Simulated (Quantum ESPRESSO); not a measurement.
## GaN: the gap against the share of exact exchange

How does the gap of GaN depend on the share of exact exchange in a hybrid functional?

Program: Quantum ESPRESSO 7.5. Level of theory: DFT PBE, scalar-relativistic, plane waves, PseudoDojo norm-conserving pseudopotentials, table sr-pbe-0.4.1-standard, in the first sound run; inputs show where later runs differ. Results are calculated unless marked as measured.

## 1. The starting structure

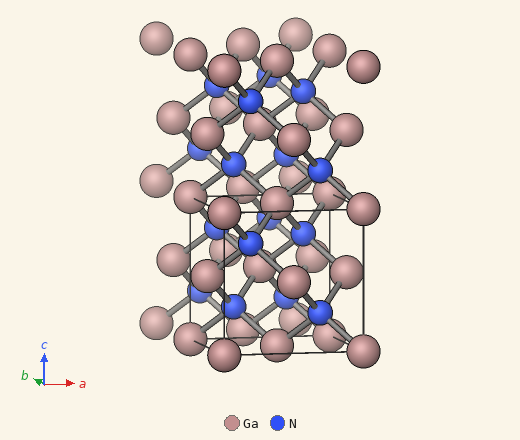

Start, viewed slightly off an axis; gallium pink, nitrogen blue. 1×2×2 cells are drawn. This picture shows the conventional cell, with its axes. Bonds to atoms that aren't drawn are left out. Some periodic images of atoms are drawn too.

## 2. Ground state

The semilocal ground state, on a finer mesh, as the point of departure.

scf.in reads:

```
&CONTROL
  calculation = 'scf'
  prefix      = 'x'
  outdir      = './tmp'
  pseudo_dir  = './pseudo'
  tprnfor     = .true.
  tstress     = .true.
/
&SYSTEM
  ibrav       = 0
  nat         = 2
  ntyp        = 2
  ecutwfc     = 84.0
  occupations = 'fixed'
  nbnd        = 11
/
&ELECTRONS
  conv_thr         = 1.0d-12
  mixing_beta      = 0.7
  electron_maxstep = 100
/
ATOMIC_SPECIES
 Ga     69.7230  Ga.upf
 N      14.0070  N.upf
CELL_PARAMETERS angstrom
     0.000000000    2.253501000    2.253501000
     2.253501000    0.000000000    2.253501000
     2.253501000    2.253501000    0.000000000
ATOMIC_POSITIONS crystal
 Ga     0.000000000   0.000000000   0.000000000
 N      0.250000000   0.250000000   0.250000000
K_POINTS automatic
 10 10 10 0 0 0
```

Command:

```console
OMP_NUM_THREADS=1 mpirun -n 8 pw.x -nk 8 -in scf.in > scf.out
```

The program printed:

```text
Program PWSCF v.7.5

     This program is part of the open-source Quantum ESPRESSO suite
     for quantum simulation of materials; please cite
         "P. Giannozzi et al., J. Phys.:Condens. Matter 21 395502 (2009);
         "P. Giannozzi et al., J. Phys.:Condens. Matter 29 465901 (2017);
         "P. Giannozzi et al., J. Chem. Phys. 152 154105 (2020);
     in publications or presentations arising from this work. More details at

     Message from routine setup:
     using ibrav=0 with symmetry is DISCOURAGED, use correct ibrav instead

     G-vector sticks info
     --------------------
     sticks:   dense  smooth     PW     G-vecs:    dense   smooth      PW
     Sum         847     847    253                16145    16145    2733

     Using Slab Decomposition

     bravais-lattice index     =            0
     lattice parameter (alat)  =       6.0224  a.u.
     unit-cell volume          =     154.4542 (a.u.)^3
     number of atoms/cell      =            2
     number of atomic types    =            2
     number of electrons       =        18.00
     number of Kohn-Sham states=           11
     kinetic-energy cutoff     =      84.0000  Ry
     charge density cutoff     =     336.0000  Ry
     scf convergence threshold =      1.0E-12
     mixing beta               =       0.7000
     number of iterations used =            8  plain     mixing
     Exchange-correlation= PBE
                           (   1   4   3   4   0   0   0)

     celldm(1)=   6.022428  celldm(2)=   0.000000  celldm(3)=   0.000000
     celldm(4)=   0.000000  celldm(5)=   0.000000  celldm(6)=   0.000000

     crystal axes: (cart. coord. in units of alat)
               a(1) = (   0.000000   0.707107   0.707107 )
               a(2) = (   0.707107   0.000000   0.707107 )
               a(3) = (   0.707107   0.707107   0.000000 )

     reciprocal axes: (cart. coord. in units 2 pi/alat)
               b(1) = ( -0.707107  0.707107  0.707107 )
               b(2) = (  0.707107 -0.707107  0.707107 )
               b(3) = (  0.707107  0.707107 -0.707107 )

     PseudoPot. # 1 for Ga read from file:
     ./pseudo/Ga.upf
     Pseudo is Norm-conserving + core correction, Zval = 13.0
     Using radial grid of 1902 points,  6 beta functions with:
                l(1) =   0
                l(2) =   0
                l(3) =   1
                l(4) =   1
                l(5) =   2
                l(6) =   2

     PseudoPot. # 2 for N  read from file:
     ./pseudo/N.upf
     Pseudo is Norm-conserving + core correction, Zval =  5.0
     Using radial grid of 1058 points,  4 beta functions with:
                l(1) =   0
                l(2) =   0
                l(3) =   1
                l(4) =   1

     atomic species   valence    mass     pseudopotential
     Ga               13.00    69.72300     Ga( 1.00)
     N                 5.00    14.00700     N ( 1.00)

     24 Sym. Ops. (no inversion) found

   Cartesian axes

     site n.     atom                  positions (alat units)
         1        Ga     tau(   1) = (   0.0000000   0.0000000   0.0000000  )
         2        N      tau(   2) = (   0.3535534   0.3535534   0.3535534  )

     number of k points=    47
                       cart. coord. in units 2pi/alat
        k(    1) = (   0.0000000   0.0000000   0.0000000), wk =   0.0020000
        k(    2) = (   0.0707107   0.0707107  -0.0707107), wk =   0.0160000
        k(    3) = (   0.1414214   0.1414214  -0.1414214), wk =   0.0160000
        k(    4) = (   0.2121320   0.2121320  -0.2121320), wk =   0.0160000
        k(    5) = (   0.2828427   0.2828427  -0.2828427), wk =   0.0160000
        k(    6) = (  -0.3535534  -0.3535534   0.3535534), wk =   0.0080000
        k(    7) = (   0.1414214  -0.0000000   0.0000000), wk =   0.0120000
        k(    8) = (   0.2121320   0.0707107  -0.0707107), wk =   0.0480000
        k(    9) = (   0.2828427   0.1414214  -0.1414214), wk =   0.0480000
        k(   10) = (   0.3535534   0.2121320  -0.2121320), wk =   0.0480000
        k(   11) = (  -0.2828427  -0.4242641   0.4242641), wk =   0.0480000
        k(   12) = (  -0.2121320  -0.3535534   0.3535534), wk =   0.0480000
        k(   13) = (  -0.1414214  -0.2828427   0.2828427), wk =   0.0480000
        k(   14) = (  -0.0707107  -0.2121320   0.2121320), wk =   0.0480000
        k(   15) = (   0.0000000  -0.1414214   0.1414214), wk =   0.0240000
        k(   16) = (   0.2828427  -0.0000000   0.0000000), wk =   0.0120000
[...]
k(   40) = (   0.0000000  -0.2828427   0.4242641), wk =   0.0480000
        k(   41) = (  -0.1414214  -0.5656854   0.7071068), wk =   0.0480000
        k(   42) = (  -0.0707107  -0.4949747   0.6363961), wk =   0.0960000
        k(   43) = (   0.0000000  -0.4242641   0.5656854), wk =   0.0480000
        k(   44) = (  -0.7071068   0.1414214   0.0000000), wk =   0.0240000
        k(   45) = (  -0.1414214  -0.4242641   0.7071068), wk =   0.0480000
        k(   46) = (  -0.0707107  -0.3535534   0.6363961), wk =   0.0480000
        k(   47) = (  -0.7071068   0.2828427   0.0000000), wk =   0.0240000

     Dense  grid:    16145 G-vectors     FFT dimensions: (  36,  36,  36)

     Initial potential from superposition of free atoms

     starting charge      17.9973, renormalised to      18.0000
     Starting wfcs are   13 randomized atomic wfcs

     per-process dynamical memory:    15.8 Mb

     Self-consistent Calculation

     iteration #  1     ecut=    84.00 Ry     beta= 0.70
     Davidson diagonalization with overlap
     ethr =  1.00E-02,  avg # of iterations =  3.0

     total energy              =    -173.51691590 Ry
     estimated scf accuracy    <       0.52450209 Ry

     iteration #  2     ecut=    84.00 Ry     beta= 0.70
     Davidson diagonalization with overlap
     ethr =  2.91E-03,  avg # of iterations =  2.5

     total energy              =    -173.67509740 Ry
     estimated scf accuracy    <       0.49015264 Ry

     iteration #  3     ecut=    84.00 Ry     beta= 0.70
     Davidson diagonalization with overlap
     ethr =  2.72E-03,  avg # of iterations =  2.0

     negative rho (up, down):  7.422E-07 0.000E+00

     total energy              =    -173.75687881 Ry
     estimated scf accuracy    <       0.00392401 Ry

     iteration #  4     ecut=    84.00 Ry     beta= 0.70
     Davidson diagonalization with overlap
     ethr =  2.18E-05,  avg # of iterations =  5.2

     total energy              =    -173.75932830 Ry
     estimated scf accuracy    <       0.00723930 Ry

     iteration #  5     ecut=    84.00 Ry     beta= 0.70
     Davidson diagonalization with overlap
     ethr =  2.18E-05,  avg # of iterations =  2.0

[...]
iteration # 12     ecut=    84.00 Ry     beta= 0.70
     Davidson diagonalization with overlap
     ethr =  1.16E-12,  avg # of iterations =  2.0

     total energy              =    -173.75981753 Ry
     estimated scf accuracy    <          1.1E-10 Ry

     iteration # 13     ecut=    84.00 Ry     beta= 0.70
     Davidson diagonalization with overlap
     ethr =  5.88E-13,  avg # of iterations =  2.0

     total energy              =    -173.75981753 Ry
     estimated scf accuracy    <          2.4E-11 Ry

     iteration # 14     ecut=    84.00 Ry     beta= 0.70
     Davidson diagonalization with overlap
     ethr =  1.32E-13,  avg # of iterations =  2.0

     End of self-consistent calculation

          k = 0.0000 0.0000 0.0000 (  1989 PWs)   bands (ev):

    -5.3157  -2.9755  -2.9755  -2.9755  -2.6690  -2.6690  10.5899  10.5899
    10.5899  12.3486  20.9456

          k = 0.0707 0.0707-0.0707 (  2004 PWs)   bands (ev):

    -5.2081  -2.9622  -2.9622  -2.9342  -2.6702  -2.6702   9.4978  10.4839
    10.4839  13.1997  20.4431

          k = 0.1414 0.1414-0.1414 (  2012 PWs)   bands (ev):

    -4.9406  -2.9315  -2.9315  -2.7620  -2.6688  -2.6688   7.6905  10.2231
    10.2231  14.2790  19.6555

          k = 0.2121 0.2121-0.2121 (  2012 PWs)   bands (ev):

    -4.6661  -2.9045  -2.9045  -2.6550  -2.6550  -2.3477   5.8226   9.9282
     9.9282  14.9629  19.2756

          k = 0.2828 0.2828-0.2828 (  2012 PWs)   bands (ev):

    -4.5096  -2.8933  -2.8933  -2.6325  -2.6325  -1.7250   4.2536   9.7074
     9.7074  15.2180  19.2767

          k =-0.3536-0.3536 0.3536 (  2006 PWs)   bands (ev):

    -4.4658  -2.8914  -2.8914  -2.6213  -2.6213  -1.3628   3.5703   9.6267
     9.6267  15.2634  19.3254

          k = 0.1414-0.0000 0.0000 (  2017 PWs)   bands (ev):

    -5.1727  -2.9502  -2.9502  -2.9363  -2.6787  -2.6619   9.5025  10.2757
    10.2757  13.4689  20.1067

          k = 0.2121 0.0707-0.0707 (  2001 PWs)   bands (ev):

    -4.9601  -2.9299  -2.9182  -2.8210  -2.6733  -2.6547   8.1767   9.9420
    10.0549  14.3887  19.4205

          k = 0.2828 0.1414-0.1414 (  2001 PWs)   bands (ev):

    -4.6936  -2.9057  -2.8871  -2.7117  -2.6419  -2.4338   6.4425   9.6263
     9.7248  15.2137  19.0266

          k = 0.3536 0.2121-0.2121 (  1997 PWs)   bands (ev):

    -4.5133  -2.8925  -2.8723  -2.6785  -2.6250  -1.8528   4.8069   9.3489
     9.4387  15.6697  18.8499

          k =-0.2828-0.4243 0.4243 (  2006 PWs)   bands (ev):

    -4.4448  -2.8895  -2.8705  -2.6481  -2.6205  -1.3340   3.7904   9.0598
     9.4327  15.8372  18.7318

          k =-0.2121-0.3536 0.3536 (  2006 PWs)   bands (ev):

    -4.4581  -2.8885  -2.8740  -2.6387  -2.6378  -1.4579   4.0187   8.9441
     9.6058  15.8478  18.7930

          k =-0.1414-0.2828 0.2828 (  2004 PWs)   bands (ev):

    -4.5618  -2.8913  -2.8858  -2.6679  -2.6517  -2.0581   5.3137   9.0464
     9.9053  15.6322  19.0263

          k =-0.0707-0.2121 0.2121 (  2003 PWs)   bands (ev):

    -4.7812  -2.9134  -2.9072  -2.6913  -2.6838  -2.5520   7.0016   9.3771
    10.2340  15.0016  19.3643

          k = 0.0000-0.1414 0.1414 (  2015 PWs)   bands (ev):

    -5.0473  -2.9464  -2.9358  -2.8557  -2.6805  -2.6582   8.5573   9.9280
    10.4643  14.0180  19.9025

          k = 0.2828-0.0000 0.0000 (  2001 PWs)   bands (ev):

    -4.8264  -2.8811  -2.8811  -2.8217  -2.6432  -2.6308   7.9421   9.5292
     9.5292  14.8635  18.6031

          k = 0.3536 0.0707-0.0707 (  2011 PWs)   bands (ev):

[...]
k = 0.4243 0.1414-0.1414 (  2009 PWs)   bands (ev):

[...]
k =-0.2121-0.4950 0.4950 (  2008 PWs)   bands (ev):

[...]
k =-0.1414-0.4243 0.4243 (  1993 PWs)   bands (ev):

[...]
k =-0.0707-0.3536 0.3536 (  2004 PWs)   bands (ev):

[...]
k = 0.0000-0.2828 0.2828 (  2013 PWs)   bands (ev):

[...]
k = 0.4243 0.0000-0.0000 (  2008 PWs)   bands (ev):

[...]
k = 0.4950 0.0707-0.0707 (  2013 PWs)   bands (ev):

[...]
k =-0.1414-0.5657 0.5657 (  2018 PWs)   bands (ev):

[...]
k =-0.0707-0.4950 0.4950 (  2015 PWs)   bands (ev):

[...]
k =-0.0000-0.4243 0.4243 (  2011 PWs)   bands (ev):

[...]
k = 0.5657-0.0000 0.0000 (  2020 PWs)   bands (ev):

[...]
k =-0.0707-0.6364 0.6364 (  2018 PWs)   bands (ev):

[...]
k = 0.0000-0.5657 0.5657 (  2018 PWs)   bands (ev):

[...]
k =-0.7071 0.0000 0.0000 (  2044 PWs)   bands (ev):

[...]
k = 0.2828 0.1414 0.0000 (  2001 PWs)   bands (ev):

[...]
k = 0.3536 0.2121-0.0707 (  2005 PWs)   bands (ev):

[...]
k =-0.2828-0.4243 0.5657 (  2011 PWs)   bands (ev):

[...]
k =-0.2121-0.3536 0.4950 (  2010 PWs)   bands (ev):

[...]
k = 0.4243 0.1414-0.0000 (  2010 PWs)   bands (ev):

[...]
k =-0.2121-0.4950 0.6364 (  2013 PWs)   bands (ev):

[...]
k =-0.1414-0.4243 0.5657 (  2005 PWs)   bands (ev):

[...]
k =-0.0707-0.3536 0.4950 (  2002 PWs)   bands (ev):

[...]
k = 0.0000-0.2828 0.4243 (  2009 PWs)   bands (ev):

    -4.4260  -2.8677  -2.8252  -2.7109  -2.6484  -1.5675   5.2965   7.3852
     9.2129  17.0439  18.1011

          k =-0.1414-0.5657 0.7071 (  2016 PWs)   bands (ev):

    -4.3459  -2.8602  -2.7586  -2.7051  -2.6096  -1.2233   5.0392   7.6921
     7.9988  15.1243  17.8991

          k =-0.0707-0.4950 0.6364 (  2011 PWs)   bands (ev):

    -4.3200  -2.8566  -2.7670  -2.6894  -2.6238  -0.8266   4.7694   6.8704
     7.9083  15.7127  18.3875

          k = 0.0000-0.4243 0.5657 (  2007 PWs)   bands (ev):

    -4.3245  -2.8582  -2.7737  -2.6893  -2.6476  -0.7628   4.8009   6.3448
     8.2349  16.4708  18.5624

          k =-0.7071 0.1414 0.0000 (  2014 PWs)   bands (ev):

    -4.3114  -2.8768  -2.7255  -2.6767  -2.6080  -0.8211   4.5993   7.5405
     7.5694  14.7983  17.8317

          k =-0.1414-0.4243 0.7071 (  1994 PWs)   bands (ev):

    -4.3362  -2.8417  -2.8071  -2.6869  -2.6409  -0.9421   4.8990   6.8779
     7.9856  16.7246  18.5262

          k =-0.0707-0.3536 0.6364 (  2002 PWs)   bands (ev):

    -4.3196  -2.8454  -2.7977  -2.6713  -2.6524  -0.7288   4.8124   6.6301
     7.6883  16.9313  18.6649

          k =-0.7071 0.2828 0.0000 (  2002 PWs)   bands (ev):

    -4.3091  -2.8412  -2.7944  -2.6678  -2.6411  -0.6662   4.8555   7.0092
     7.0450  16.4390  18.8037

     highest occupied, lowest unoccupied level (ev):    10.5899   12.3486

!    total energy              =    -173.75981753 Ry
     estimated scf accuracy    <          1.9E-13 Ry

     The total energy is the sum of the following terms:
     one-electron contribution =     -52.62460422 Ry
     hartree contribution      =      43.67400079 Ry
     xc contribution           =     -48.13491731 Ry
     ewald contribution        =    -116.67429679 Ry

     convergence has been achieved in  14 iterations

     Forces acting on atoms (cartesian axes, Ry/au):

     atom    1 type  1   force =     0.00000000    0.00000000    0.00000000
     atom    2 type  2   force =     0.00000000    0.00000000    0.00000000

     Total force =     0.000000     Total SCF correction =     0.000000

     Computing stress (Cartesian axis) and pressure

          total   stress  (Ry/bohr**3)                   (kbar)     P=       51.87
   0.00035264  -0.00000000  -0.00000000           51.87       -0.00       -0.00
  -0.00000000   0.00035264  -0.00000000           -0.00       51.87       -0.00
  -0.00000000  -0.00000000   0.00035264           -0.00       -0.00       51.87

     Writing all to output data dir ./tmp/x.save/ :
     XML data file, charge density, pseudopotentials, collected wavefunctions

   JOB DONE.
```

It took 4 s on 8 MPI ranks of Arm Neoverse V2, shared host; peak memory 0.08 GiB.

This step gave:

```
free energy                  : -2364.1228 eV
energy per atom              : -1182.0614 eV
volume per atom              : 11.44 Å³
pressure                     : 5.187 GPa
gap on the ground-state mesh : 1.759 eV
```

At this level the gap is 1.76 eV on the k-mesh of the self-consistent run, which can miss the band edges.

(Part 1 of 3 ends here.)

[Launcher and loader lines and one remark on files are left out of these logs.]

[Logs are printed without paths, hosts, clocks, repeated set-up lines and the standing remarks that a program may print on its own settings, such as how far it seeks lower states.]

[Hosts, paths, dates, database ids (printed as entryN), source tags and the programs' standing remarks are cut or masked in the printed files.]
